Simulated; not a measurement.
# KBr (Fm-3m): V_Br, q = 0, part 2 of 2

One charge state (0) of a vacancy in KBr (Fm-3m), run in a cell of 54 host atoms with 1 Br taken out.

Plane-wave PAW DFT, PBEsol; relaxation and single points of a defect supercell.

So far: Starting point; Relaxing the atoms, PBEsol.

### Step 3. Single point on the relaxed structure

Level of this step: plane-wave PAW DFT, PBEsol; single point of a neutral defect supercell on the structure relaxed with PBEsol; PAW set soft_1.

Defect states can disperse in a cell of this size, so the energy is taken again at a 2×2×2 shifted mesh, on the relaxed structure. This run also reports how far each state near the gap is spread, and the spin density at the nuclei.

The sampling is now a 2×2×2 shifted mesh.

Contents of q0_M1.point/input.yaml:

```yaml
crystal:
  checkpoint: "../q0_M1.relax.run"
  host: checkpoint
basis:
  ecutwfc: 420
  xc_grid: 2
hamiltonian:
  xc: pbesol
  pseudopotentials: { kind: paw, paw: { folder: soft_1 }, xc_functional: pbe }
kpoints:
  mp_grid: { grid: [2, 2, 2], shift: [0.5, 0.5, 0.5] }
magnetization:
  spin_polarized: true
  initial_magnetization: 1
  spin_locking: { lock_magnetization: hard }
scf:
  occupations: { method: fermi_dirac, width: 0.01 }
  max_iter: 60
output:
  forces: true
  eigenvalues: true
  charged_corrections:
    epsilon: 2.62
    static_epsilon: 5.31
    defect_position: [0.5, 0.5, 0.5]
  eigenstates: { localisation: true }
  populations: true
  efg: {}
checkpoint:
  read: "../q0_M1.relax.run"
  write: "../q0_M1.point.run"
  compress: false
  write_wavefunctions: false
  write_every: 100000
```

Started as:

```bash
> dft run input.yaml --threads 4 --pin off --max-ram 15073MiB --backend cpu --events-out ev --progress --plain --runs-dir out
```

Numbers of over 12 decimals in the logs are rounded to 6 here.

Output:

```text
[...]
crystal.checkpoint: the structure is that of <dir>, a `relax` run, at its step 3: its result, under pbesol at a charge of 0 e; 53 atoms read, 0 with a starting moment; crystal.structure_sha256 for this input is
[...]
Crystal: 53 atoms, lattice volume = 1896.768 Å³
Basis set: ecut = 420 eV, 37117 PW (Γ), exchange–correlation on 192×192×192 points (8 copies of the dense FFT grid, shifted against one another)
Bands: 266, of which v1, the nominal top of the filled ones, is band 213 counted from 1 (212 counted from 0)
Symmetry: 1 space group operations
[...]
k-points: 4 of 8 (time reversal used)
[...]
Stability of the state it starts from, as read at its close in the collinear treatment: not read negative (Ritz values of 1 − χ₀K, real part plus size of imaginary part, from 0.99 to 1.9, by its mixing steps under no symmetry); [...]
Starting moments: Σ|m| = 1 μB on 53 of 53 sites; this step starts from the density that it was given
[...]
iter 1 solved again at ethr=2.24e-6 eV; its pass at ethr=3.10e-3 eV (dr2=9.52e-3 eV) is discarded
[...]
SCF iter   7: F=-112171.553216 eV  HF=-112171.553216 eV  |F-HF|=4.83e-8  |Δ(HF+E_count)|=   6.94e-7  Δρ=2.09e-7 (↑1.97e-7 ↓2.09e-7)  dr2=1.63e-8  dr2_m=8.49e-11  M=1.000 μB ∫|m|=1.010 μB  ethr=1.20e-11  ⟨swp⟩=5.5  Hψ=5797  notcnv=0
SCF 1 converged in 7 iterations: F = -112171.553216 eV  dr2 = 1.63e-8
[...]
SCF converged after 7 iterations
[...]
Magnetization: 1.0000 μB (213.0000 up, 212.0000 down)
Absolute magnetization: 1.0112 μB (∫|ρ↑−ρ↓|, with the PAW one-centre terms)
[...]
Per-site moments (μB) at R_I (Å): [(0.000633482, 1.347305), (0.000377995, 1.349899), (0.000713512, 1.350180), [... 50 left out ...]
Free energy (F): -112171.553216 eV
[...]
Internal energy: -112171.553216 eV  (E = F + TS)
E sigma→0 (E₀):  -112171.553216 eV
Fermi energy:    5.117559 (↑ 5.375778, ↓ 3.141622) eV
[...]
--- Forces (eV/Å), atoms counted from 1 ---
  atom   1  K      0.00107276    -0.00165876     0.00116747
  atom   2  Br    -0.00198244    -0.00191074    -0.00143082
  [... 9 atoms left out ...]
  atom  12  Br     0.01351210     0.00152280    -0.01253944
  [... 11 atoms left out ...]
  atom  24  Br     0.00035579     0.01325724    -0.01403996
  [... 3 atoms left out ...]
  atom  28  K     -0.00193589    -0.00231079     0.03090284
  atom  29  Br     0.01016071     0.01321532     0.00105878
  [... 2 atoms left out ...]
  atom  32  K      0.00076231     0.02990189     0.00137810
  [... 1 atom left out ...]
  atom  34  K     -0.03115455    -0.00149869    -0.00049268
  [... 9 atoms left out ...]
  atom  44  K      0.02990689     0.00197478     0.00312437
  atom  45  Br    -0.00216749     0.01433859     0.01114676
  atom  46  K      0.00245709    -0.03241725     0.00050161
  [... 3 atoms left out ...]
  atom  50  K      0.00128404    -0.00255410    -0.02936438
  [... 3 atoms left out ...]
  max |Σ_I F_I| component: 2.27e-7 eV/Å
--- PAW observables at the nuclei: V_zz in 10²¹ V/m², potentials from the cell's mean, atoms counted from 1 ---
  [... 22 lines on atoms farther from the defect left out ...]
  atom  12  Br V_zz =    -0.179792   η = 0.5919   by run symmetry: allowed
            electrostatic potential = -4904.670790 V   contact ρ = 300925.782899 e/Å³   contact ρ_s (e/Å³): all electrons +0.397700, valence +0.399338
  [... 22 lines on atoms farther from the defect left out ...]
  atom  24  Br V_zz =    -0.168160   η = 0.6327   by run symmetry: allowed
[...]
atom  28  K  V_zz =    +0.630836   η = 0.0096   by run symmetry: allowed
[...]
atom  29  Br V_zz =    -0.180050   η = 0.6475   by run symmetry: allowed
[...]
atom  32  K  V_zz =    +0.623547   η = 0.0323   by run symmetry: allowed
[...]
atom  34  K  V_zz =    +0.634601   η = 0.0095   by run symmetry: allowed
[...]
atom  44  K  V_zz =    +0.625097   η = 0.0125   by run symmetry: allowed
[...]
atom  45  Br V_zz =    -0.180524   η = 0.6161   by run symmetry: allowed
[...]
atom  46  K  V_zz =    +0.629557   η = 0.0061   by run symmetry: allowed
[...]
atom  50  K  V_zz =    +0.634012   η = 0.0246   by run symmetry: allowed
[...]
--- Band table (eV; the first three rows and the last of 8) ---
[...]
[... further k-points left out ...]
--- Löwdin populations: 53 sites ---
  site symbol       q [e]    m [muB]
     0      K      8.2836     0.0020
     1     Br      7.6626     0.0004
  [... 9 atoms left out ...]
    11     Br      7.6663     0.0077
  [... 11 atoms left out ...]
    23     Br      7.6663     0.0077
  [... 3 atoms left out ...]
    27      K      8.3574     0.1116
    28     Br      7.6662     0.0077
  [... 2 atoms left out ...]
    31      K      8.3578     0.1121
  [... 1 atom left out ...]
    33      K      8.3573     0.1114
  [... 9 atoms left out ...]
    43      K      8.3577     0.1120
    44     Br      7.6662     0.0077
    45      K      8.3572     0.1113
  [... 3 atoms left out ...]
    49      K      8.3576     0.1118
  [... 3 atoms left out ...]
  spilling = 0.003845 (of n_electrons = 425.000000)
```

Run time: 6.4 min. Hardware: 4 threads of Arm Neoverse V1, shared host; peak memory 9 GiB; 23 min of CPU time.

Under PBEsol at a 2×2×2 shifted mesh the largest force component on this structure is 0.03 eV/Å.

From eigenstates.tsv, first k-point; energies on the run's zero. The participation number counts the atoms that a state is spread over, of 53; bands count from 0.

| spin | band | energy (eV) | occupation | participation | largest share on | share |
| --- | --- | --- | --- | --- | --- | --- |
| down | 206 | 0.799 | 1.00 | 25.3 | Br12 | 0.06 |
| down | 207 | 0.824 | 1.00 | 27.3 | Br2 | 0.06 |
| down | 208 | 0.824 | 1.00 | 27.3 | Br53 | 0.06 |
| down | 209 | 0.891 | 1.00 | 28.4 | Br2 | 0.05 |
| down | 210 | 0.976 | 1.00 | 28.0 | Br47 | 0.04 |
| down | 211 | 0.976 | 1.00 | 28.0 | Br51 | 0.04 |
| down | 212 | 5.301 | 0.00 | 27.9 | K32 | 0.07 |
| down | 213 | 6.105 | 0.00 | 25.1 | K32 | 0.07 |
| down | 214 | 6.670 | 0.00 | 48.9 | Br53 | 0.03 |
| down | 215 | 6.933 | 0.00 | 31.1 | K28 | 0.07 |
| down | 216 | 6.934 | 0.00 | 31.1 | K32 | 0.07 |
| up | 207 | 0.822 | 1.00 | 27.0 | Br2 | 0.06 |
| up | 208 | 0.822 | 1.00 | 27.0 | Br53 | 0.06 |
| up | 209 | 0.888 | 1.00 | 28.3 | Br2 | 0.05 |
| up | 210 | 0.974 | 1.00 | 27.9 | Br47 | 0.04 |
| up | 211 | 0.974 | 1.00 | 27.9 | Br51 | 0.04 |
| up | 212 | 4.825 | 1.00 | 11.3 | K32 | 0.12 |
| up | 213 | 5.817 | 0.00 | 46.5 | K32 | 0.04 |
| up | 214 | 6.574 | 0.00 | 42.2 | K32 | 0.04 |
| up | 215 | 6.758 | 0.00 | 19.7 | K28 | 0.11 |
| up | 216 | 6.758 | 0.00 | 19.8 | K32 | 0.10 |
| up | 217 | 6.952 | 0.00 | 45.3 | K32 | 0.04 |

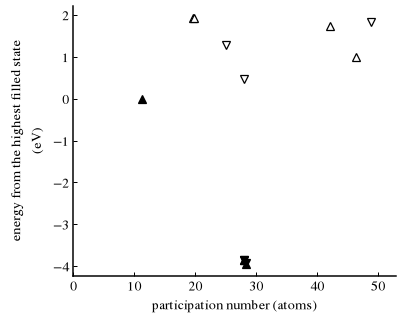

States next to the filling edge at the first k-point: energy against spread. Filled marks are occupied, open marks empty; triangles up and down are the spins.

Under PBEsol at the first k-point of a 2×2×2 shifted mesh, the highest filled state is spin up, spread over 11 of 53 atoms, and the lowest empty one, 0.48 eV above it, is spin down, spread over 28 of 53 atoms.

Valence electrons by atom (Löwdin), nearest atoms first, with the excess over far atoms of the same element, which can also hold differences between inequivalent host sites (the log counts sites from 0):

| atom | distance from the centre (Å) | electrons | excess |
| --- | --- | --- | --- |
| K34 | 3.31 | 8.357 | 0.075 |
| K50 | 3.31 | 8.358 | 0.075 |
| K46 | 3.31 | 8.357 | 0.075 |
| K32 | 3.31 | 8.358 | 0.075 |
| K28 | 3.31 | 8.357 | 0.075 |
| K44 | 3.31 | 8.358 | 0.075 |
| Br29 | 4.62 | 7.666 | 0.003 |
| Br24 | 4.62 | 7.666 | 0.003 |

The atoms' spheres hold 0.16 of the 1 μB, none over 0.02 μB.

Contact couplings A = (2/3) μ0 ge μB gN μN ρs / (2S h), for each element's most abundant magnetic isotope:

| atom | isotope | distance from the centre (Å) | contact spin density (e/Å³) | A (MHz) |
| --- | --- | --- | --- | --- |
| Br26 | 79Br | 4.63 | 0.407 | 67.8 |
| Br22 | 79Br | 4.63 | 0.406 | 67.7 |
| Br10 | 79Br | 4.63 | 0.406 | 67.6 |
| Br45 | 79Br | 4.62 | 0.406 | 67.6 |
| Br33 | 79Br | 4.62 | 0.406 | 67.5 |
| Br29 | 79Br | 4.62 | 0.406 | 67.5 |
| Br43 | 79Br | 4.63 | 0.399 | 66.4 |
| Br31 | 79Br | 4.63 | 0.399 | 66.4 |
| Br16 | 79Br | 4.62 | 0.398 | 66.4 |
| Br39 | 79Br | 4.62 | 0.398 | 66.3 |

From the caveats of place-levels on the PBEsol run of this state at a 2×2×2 shifted mesh, each cut to its opening words:

- charge 0 (1 μB): its alignment with the host at atomic sites is doubtful: the cell is too small to show whether the defect's potential has decayed: take a larger one

### Step 4. Outcome

| Item | Value |
| --- | --- |
| charge | 0 |
| total moment | 1.00 μB, locked in the input |
| energy gained in the first finished relaxation of this state as set up | 0.11 eV, from the randomly displaced start |
| largest displacement from the ideal sites | 0.04 Å |
| atoms nearest to the centre | K 3.31, K 3.31, K 3.31, K 3.31, K 3.31, K 3.31 Å |
| highest filled state at the first k-point | spin up, spread over 11 of 53 atoms |
| lowest empty state at the first k-point | 0.48 eV above it, spin down, spread over 28 of 53 atoms |
| largest contact hyperfine coupling | 68 MHz (79Br, Br26) |

At charge 0 the cell relaxes by 0.11 eV from its start (a figure that depends in part on that start) in its first finished relaxation; after the last one (PBEsol) atoms stand up to 0.04 Å from the ideal sites; at the first k-point the highest filled state is spread over 11 of 53 atoms and the lowest empty one lies 0.48 eV above it. place-levels (PBEsol) holds charge 0 at 1 μB, and puts (+1/0) at 3.66 eV and (0/−1) at 4.43 eV (with band filling) above the valence top, with a gap of 4.34 eV. The energy fell by 0.108 eV from the randomly displaced start; against the sites as typed, K46 ends farthest off, by 0.04 Å, once the mean shift is taken out. What this leaves open: PBEsol makes the gap too small and tends to spread out bound carriers.

[Logs are printed without paths, hosts, clocks, repeated set-up lines and the standing remarks that a program may print on its own settings, such as how far it seeks lower states.]

[Hosts, paths, dates, database ids (printed as entryN), source tags and the programs' standing remarks are cut or masked in the printed files.]

[A defect's name tells the site on which it was built; relaxed atoms can leave that site.]

[For some hosts the program warned that the k-mesh of the response run may be too coarse for force constants and the static dielectric constant; such warnings are not shown here.]
